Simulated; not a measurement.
# Monte Carlo simulation of the spins in CaMn₂Bi₂

CaMn₂Bi₂ (space group P3̄m1, No. 164), with a = 4.626 Å and c = 7.729 Å. Classical Heisenberg spins (512 of them), simulated by Monte Carlo with exchange couplings computed with PBEsol.

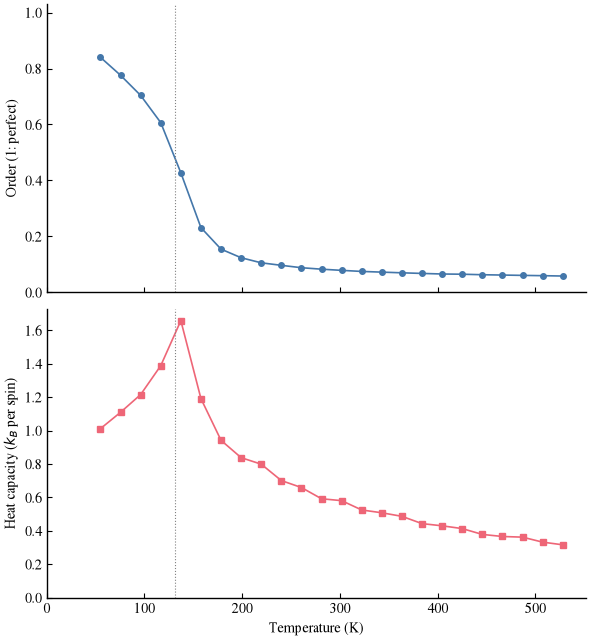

The heat capacity peaks near 131 K, where the antiferromagnetic order breaks down; the grid of temperatures makes this uncertain by some 21 K. Mean-field theory with the same couplings puts the transition at 449 K, about 240 % higher, because it leaves out the fluctuations of neighbouring spins. Couplings and temperature belong to the order that was computed; the real material may order differently. Above the peak a little order remains because the simulated piece of crystal is finite, and the scatter of the points is statistical. Towards low temperature the heat capacity tends to one k_B per spin, not to zero: the spins are classical vectors.

The run (SCF, exchange couplings and bands, from a saved state, PBEsol, spin-polarised, CaMn2Bi2, 5 atoms, k-mesh 12×12×6, cutoff 420 eV) took 25 min on 4 threads of Arm Neoverse V2, shared host. The earlier runs whose files it reads are not counted.
